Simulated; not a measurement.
**AlH5SSi: one molecule under many settings**

How do the results and run time of AlH5SSi respond when the settings are drawn wide?

Computed with an electronic-structure code, Gaussian basis. Level: the settings change from run to run.

1 further run of the same task is left out (it didn't finish).

**1. The geometry**

The structure was relaxed beforehand with PBE0-D4 in a triple-zeta def2 set.

SMILES `[SiH3][AlH][SH]`, 8 atoms, charge 0, spin multiplicity 1.

Atoms are counted from 1 here; the program's logs count them from 0.

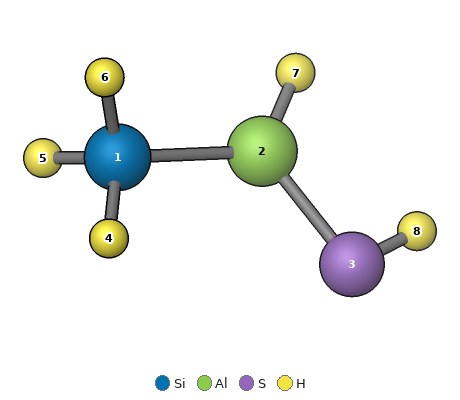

The structure; silicon blue, aluminium green, sulfur purple, hydrogen yellow; atoms are numbered from 1 in the order of the file.

**2. CAM-B3LYP/6-31G***

Options: atoms shaken by 0.03 Å.

The input, in.yaml:

```yaml
crystal:
  periodic: [false, false, false]
  atoms:
    - {symbol: Si, position_ang: [-1.017016, 1.215948, -0.159169]}
    - {symbol: Al, position_ang: [0.883910, -0.432679, -0.069545]}
    - {symbol: S, position_ang: [0.374302, -2.493259, 0.568791]}
    - {symbol: H, position_ang: [-2.261899, 0.602901, 0.342495]}
    - {symbol: H, position_ang: [-1.166813, 1.690110, -1.605648]}
    - {symbol: H, position_ang: [-0.679590, 2.376086, 0.699348]}
    - {symbol: H, position_ang: [2.336028, -0.131001, -0.450684]}
    - {symbol: H, position_ang: [1.628697, -2.914000, 0.439194]}
basis:
  gaussian: {orbitals: "6-31G*"}
hamiltonian: {xc: {name: CAM-B3LYP}}
```

Started as:

```bash
dft run in.yaml --threads 2 --pin off --events-out ev --progress --plain --max-ram 4352MiB
```

The program printed:

```text
Functional definition: CAM-B3LYP
  name "CAM-B3LYP"
  cite "Yanai, Tew & Handy, Chem. Phys. Lett. 393, 51 (2004) doi:10.1016/j.cplett.2004.06.011"
  cite "Iikura, Tsuneda, Yanai & Hirao, J. Chem. Phys. 115, 3540 (2001) doi:10.1063/1.1383587"
  cite "Becke, Phys. Rev. A 38, 3098 (1988) doi:10.1103/PhysRevA.38.3098"
  cite "Lee, Yang & Parr, Phys. Rev. B 37, 785 (1988) doi:10.1103/PhysRevB.37.785"
  cite "Vosko, Wilk & Nusair, Can. J. Phys. 58, 1200 (1980) doi:10.1139/p80-159"
  parameter alpha = 0.19
  parameter beta = 0.46
  parameter omega = 0.33/bohr
  parameter ac = 0.81
  # Exact exchange under (alpha + beta erf(omega r))/r, Becke's under what is left of 1/r.
  exchange = (1 - alpha - beta)*b88_x + beta*b88_x_sr(omega) + alpha*exact_x + beta*exact_x_lr(omega)
  correlation = (1 - ac)*vwn5_c + ac*lyp_c
656 factors; integrals over basis functions are off by at most 8.2e-4 eV
255 factors; integrals over basis functions are off by at most 6.6e-6 eV
mean field evaluation 1: about -25389.9678 eV, gradient 1.5e1 eV
mean field evaluation 2: about -25390.4170 eV, gradient 1.2e1 eV
mean field evaluation 4: about -25390.8370 eV, gradient 3.1e-1 eV
mean field evaluation 8: about -25390.9438 eV, gradient 3.5e-3 eV
mean field -25390.94376654 eV, -933.0999728206 hartree, gradient 5.7e-5 eV, S^2 0.000000; 0 other end points of the search recorded, 0 dependent functions left out
reference -25390.94390365 eV, -933.0999778593 hartree; 24, 24 occupied and 43, 43 virtual orbitals, 656 factors
Total energy: -25390.94390365 eV, -933.0999778593 hartree
```

Wall time 1.1 s (2 threads of Arm Neoverse V2, shared host).

**3. B97/6-31G***

The input, in.yaml:

```yaml
crystal:
  periodic: [false, false, false]
  atoms:
    - {symbol: Si, position_ang: [-0.986498, 1.184784, -0.127749]}
    - {symbol: Al, position_ang: [0.860799, -0.418721, -0.063015]}
    - {symbol: S, position_ang: [0.374700, -2.449101, 0.581674]}
    - {symbol: H, position_ang: [-2.261088, 0.583826, 0.353021]}
    - {symbol: H, position_ang: [-1.206670, 1.678588, -1.517446]}
    - {symbol: H, position_ang: [-0.688524, 2.373842, 0.721001]}
    - {symbol: H, position_ang: [2.366153, -0.108521, -0.450278]}
    - {symbol: H, position_ang: [1.633230, -2.901697, 0.446892]}
basis:
  gaussian: {orbitals: "6-31G*"}
hamiltonian: {xc: {name: B97}}
```

The command is unchanged.

The program printed:

```text
Functional definition: B97
  name "B97"
  cite "Becke, J. Chem. Phys. 107, 8554 (1997) doi:10.1063/1.475007"
  parameter cx = 0.1943
  parameter cx0 = 0.8094
  parameter cx1 = 0.5073
  parameter cx2 = 0.7481
  parameter css0 = 0.1737
  parameter css1 = 2.3487
  parameter css2 = -2.4868
  parameter cos0 = 0.9454
  parameter cos1 = 0.7471
  parameter cos2 = -4.5961
  exchange = spin_sum(e_x_unif_s*poly(b97_u_x, cx0, cx1, cx2)) + cx*exact_x
  correlation = spin_sum(e_c_pw_same_spin*poly(b97_u_same, css0, css1, css2))
      + integral(e_c_pw_opposite_spin*poly(b97_u_opposite, cos0, cos1, cos2))
656 factors; integrals over basis functions are off by at most 8.3e-4 eV
mean field evaluation 1: about -25386.2845 eV, gradient 1.7e1 eV
mean field evaluation 2: about -25386.2824 eV, gradient 1.8e1 eV
mean field evaluation 4: about -25387.3407 eV, gradient 5.7e-1 eV
mean field evaluation 8: about -25387.4503 eV, gradient 6.6e-2 eV
mean field -25387.45032012 eV, -932.9715910324 hartree, gradient 5.9e-5 eV, S^2 0.000000; 0 other end points of the search recorded, 0 dependent functions left out
reference -25387.45034826 eV, -932.9715920666 hartree; 24, 24 occupied and 43, 43 virtual orbitals, 656 factors
Total energy: -25387.45034826 eV, -932.9715920666 hartree
```

It took 2.4 s on 2 threads of Arm Neoverse V2, shared host.

**4. wB97/def2-SVP**

Set apart from the defaults: unrestricted orbitals, atoms shaken by 0.15 Å, density fitting with cc-pVTZ-jkfit, the search for lower states set to light.

The input, in.yaml:

```yaml
crystal:
  periodic: [false, false, false]
  atoms:
    - {symbol: Si, position_ang: [-0.659587, 1.311512, 0.132109]}
    - {symbol: Al, position_ang: [0.965389, -0.514701, 0.022735]}
    - {symbol: S, position_ang: [0.539097, -2.508141, 0.194383]}
    - {symbol: H, position_ang: [-1.905414, 0.369509, 0.433179]}
    - {symbol: H, position_ang: [-1.167810, 1.826806, -1.542026]}
    - {symbol: H, position_ang: [-0.958738, 2.346714, 0.727566]}
    - {symbol: H, position_ang: [2.399311, -0.354121, -0.422790]}
    - {symbol: H, position_ang: [1.809316, -3.074115, 0.525024]}
basis:
  gaussian: {orbitals: def2-SVP, fitting: {mean_field: cc-pVTZ-jkfit}}
magnetization: {spin_polarized: true, initial_magnetization: 0}
hamiltonian: {xc: {name: wB97}}
scf: {lower_state_search: light}
```

Same command.

The program printed:

```text
Functional definition: wB97
  name "wB97"
  cite "Chai & Head-Gordon, J. Chem. Phys. 128, 084106 (2008) doi:10.1063/1.2834918"
  cite "Becke, J. Chem. Phys. 107, 8554 (1997) doi:10.1063/1.475007"
  parameter omega = 0.4/bohr
  parameter cx1 = 1.13116
  parameter cx2 = -2.74915
  parameter cx3 = 12.0900
  parameter cx4 = -5.71642
  parameter css1 = -2.55352
  parameter css2 = 11.8926
  parameter css3 = -26.9452
  parameter css4 = 17.0927
  parameter cos1 = 3.99051
  parameter cos2 = -17.0066
  parameter cos3 = 1.07292
  parameter cos4 = 8.88211
  # The coefficients of nought are those of the uniform gas.
  exchange = spin_sum(e_x_unif_sr(omega)*poly(b97_u_x, 1, cx1, cx2, cx3, cx4)) + exact_x_lr(omega)
  correlation = spin_sum(e_c_pw_same_spin*poly(b97_u_same, 1, css1, css2, css3, css4))
      + integral(e_c_pw_opposite_spin*poly(b97_u_opposite, 1, cos1, cos2, cos3, cos4))
513 factors; integrals over basis functions are off by at most 9.3e-2 eV
513 factors; integrals over basis functions are off by at most 1.0e-5 eV
mean field evaluation 1: about -25380.1363 eV, gradient 1.0e1 eV
mean field evaluation 2: about -25380.9153 eV, gradient 4.5e0 eV
mean field evaluation 4: about -25381.0463 eV, gradient 1.8e-1 eV
mean field evaluation 8: about -25381.0493 eV, gradient 4.1e-3 eV
mean field -25381.04929584 eV, -932.7363577288 hartree, gradient 2.1e-5 eV, S^2 0.000000; 0 other end points of the search recorded, 0 dependent functions left out
reference -25381.04928544 eV, -932.7363573469 hartree; 24, 24 occupied and 55, 55 virtual orbitals, 513 factors
Total energy: -25381.04928544 eV, -932.7363573469 hartree
```

Wall time 4.5 s (2 threads of Arm Neoverse V2, shared host).

⟨S²⟩ 0.000.

**5. wB97/def2-mTZVP**

This run has a point charge of 0.50 e beside it.

The input, in.yaml:

```yaml
crystal:
  periodic: [false, false, false]
  atoms:
    - {symbol: Si, position_ang: [-0.986498, 1.184784, -0.127749]}
    - {symbol: Al, position_ang: [0.860799, -0.418721, -0.063015]}
    - {symbol: S, position_ang: [0.374700, -2.449101, 0.581674]}
    - {symbol: H, position_ang: [-2.261088, 0.583826, 0.353021]}
    - {symbol: H, position_ang: [-1.206670, 1.678588, -1.517446]}
    - {symbol: H, position_ang: [-0.688524, 2.373842, 0.721001]}
    - {symbol: H, position_ang: [2.366153, -0.108521, -0.450278]}
    - {symbol: H, position_ang: [1.633230, -2.901697, 0.446892]}
basis:
  gaussian: {orbitals: def2-mTZVP, point_charges: [{charge: 0.50, position_ang: [6.153, -0.386, -0.986]}]}
hamiltonian: {xc: {name: wB97}}
output: {forces: true}
```

Launched as before.

The program printed:

```text
Functional definition: wB97
  name "wB97"
  cite "Chai & Head-Gordon, J. Chem. Phys. 128, 084106 (2008) doi:10.1063/1.2834918"
  cite "Becke, J. Chem. Phys. 107, 8554 (1997) doi:10.1063/1.475007"
  parameter omega = 0.4/bohr
  parameter cx1 = 1.13116
  parameter cx2 = -2.74915
  parameter cx3 = 12.0900
  parameter cx4 = -5.71642
  parameter css1 = -2.55352
  parameter css2 = 11.8926
  parameter css3 = -26.9452
  parameter css4 = 17.0927
  parameter cos1 = 3.99051
  parameter cos2 = -17.0066
  parameter cos3 = 1.07292
  parameter cos4 = 8.88211
  # The coefficients of nought are those of the uniform gas.
  exchange = spin_sum(e_x_unif_sr(omega)*poly(b97_u_x, 1, cx1, cx2, cx3, cx4)) + exact_x_lr(omega)
  correlation = spin_sum(e_c_pw_same_spin*poly(b97_u_same, 1, css1, css2, css3, css4))
      + integral(e_c_pw_opposite_spin*poly(b97_u_opposite, 1, cos1, cos2, cos3, cos4))
891 factors; their error is unknown
333 factors; integrals over basis functions are off by at most 1.4e-5 eV
mean field evaluation 1: about -25390.5755 eV, gradient 1.6e1 eV
mean field evaluation 2: about -25391.4080 eV, gradient 8.6e0 eV
mean field evaluation 4: about -25391.5935 eV, gradient 2.9e-1 eV
mean field evaluation 8: about -25391.5669 eV, gradient 8.7e-2 eV
mean field evaluation 16: about -25391.5670 eV, gradient 6.0e-6 eV
mean field -25391.56695166 eV, -933.1228744513 hartree, gradient 6.1e-6 eV, S^2 0.000000; 0 other end points of the search recorded, 0 dependent functions left out
the calculation of the forces begins
reference -25391.56693929 eV, -933.1228739967 hartree; 24, 24 occupied and 57, 57 virtual orbitals, 891 factors
Total energy: -25391.56693929 eV, -933.1228739967 hartree
Atom 0 at    -0.986498     1.184784    -0.127749 Å, force    -0.045284     0.108037    -0.025108 eV/Å
Atom 1 at     0.860799    -0.418721    -0.063015 Å, force    -0.415896     0.000505     0.079323 eV/Å
Atom 2 at     0.374700    -2.449101     0.581674 Å, force     0.188631     0.210257    -0.092062 eV/Å
Atom 3 at    -2.261088     0.583826     0.353021 Å, force     0.136337    -0.003899    -0.029145 eV/Å
Atom 4 at    -1.206670     1.678588    -1.517446 Å, force     0.043384    -0.050604     0.087920 eV/Å
Atom 5 at    -0.688524     2.373842     0.721001 Å, force     0.010479    -0.094176    -0.052444 eV/Å
Atom 6 at     2.366153    -0.108521    -0.450278 Å, force     0.110852    -0.052486    -0.002545 eV/Å
Atom 7 at     1.633230    -2.901697     0.446892 Å, force    -0.000709    -0.127705     0.033031 eV/Å
Dipole moment:     0.121181     0.123704    -0.059650 e Å
```

It took 3.1 s on 2 threads of Arm Neoverse V2, shared host.

Largest force 0.423 eV/Å, dipole 0.88 D.

**6. PBE-QIDH/ANO-RCC-VTZP**

Options: relativity set to scalar.

Changes to in.yaml since step 5:

```diff
@@ -12,4 +12,3 @@
 basis:
-  gaussian: {orbitals: def2-mTZVP, point_charges: [{charge: 0.50, position_ang: [6.153, -0.386, -0.986]}]}
-hamiltonian: {xc: {name: wB97}}
-output: {forces: true}
+  gaussian: {orbitals: ANO-RCC-VTZP}
+hamiltonian: {xc: {name: PBE-QIDH}, pseudopotentials: {relativity: scalar}}
```

Same command.

The program printed:

```text
Functional definition: PBE-QIDH
  name "PBE-QIDH"
  cite "Brémond, Sancho-García, Pérez-Jiménez & Adamo, J. Chem. Phys. 141, 031101 (2014) doi:10.1063/1.4890314"
  cite "Perdew, Burke & Ernzerhof, Phys. Rev. Lett. 77, 3865 (1996) doi:10.1103/PhysRevLett.77.3865"
  parameter a = 3^(-1/3)
  parameter c = 1/3
  exchange = (1 - a)*pbe_x + a*exact_x
  correlation = (1 - c)*pbe_c + c*(mp2_os + mp2_ss)
1047 factors; integrals over basis functions are off by at most 1.1e-3 eV
mean field evaluation 1: about -25428.8001 eV, gradient 1.5e1 eV
mean field evaluation 2: about -25429.0267 eV, gradient 1.5e1 eV
mean field evaluation 4: about -25429.9990 eV, gradient 1.7e0 eV
mean field evaluation 8: about -25430.0150 eV, gradient 6.9e-2 eV
mean field evaluation 16: about -25430.0150 eV, gradient 1.0e-4 eV
mean field -25430.01498761 eV, -934.5358137115 hartree, gradient 4.8e-6 eV, S^2 0.000000; 0 other end points of the search recorded, 0 dependent functions left out
15 core orbitals not correlated: weight in the atoms' cores, before any rotation towards them, 1.000 or more for the frozen orbitals, at most 0.000 for the correlated occupied ones
reference -25430.01500631 eV, -934.5358143987 hartree; 9, 9 occupied and 148, 148 virtual orbitals, 1047 factors
second order -11.94639865 eV of doubles, -0.00000000 eV of singles
Total energy: -25433.99713920 eV, -934.6821550830 hartree
Relativity: scalar
```

It took 9 s on 2 threads of Arm Neoverse V2, shared host.

(Part 1 of 2 ends here.)
